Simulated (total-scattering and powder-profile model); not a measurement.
# Na₃FeCPO₇: one structure, two pair distribution functions

Na₃FeCPO₇, monoclinic, space group P2₁/m (No. 11), a = 5.137 Å, b = 6.644 Å, c = 8.908 Å and β = 90.6°. Both functions were computed from this structure, cut at Q = 24 Å⁻¹.

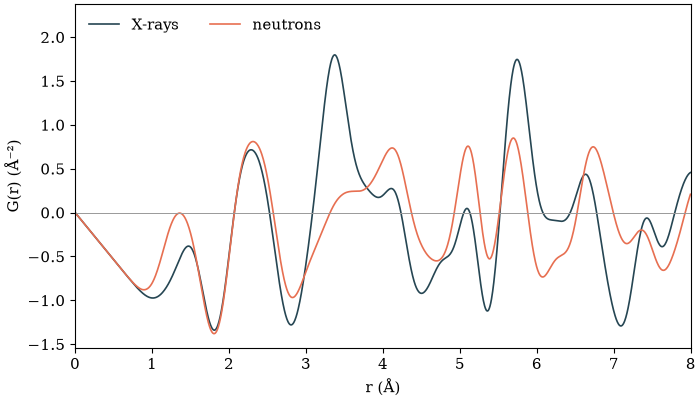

Every pair of atoms contributes at the same distance to both curves, but not with the same weight, since it counts by the product of what both atoms scatter. Fe–Fe pairs, nearest at 4.79 Å, have a weight of 6.18 with X-rays and 2.85 with neutrons (1 would be a pair of average scatterers). X-rays weigh atoms by their electrons (Fe 26, P 15, Na 11, O 8 and C 6), neutrons by nuclear scattering lengths (Fe 9.4 fm, P 5.1 fm, Na 3.6 fm, O 5.8 fm and C 6.6 fm).
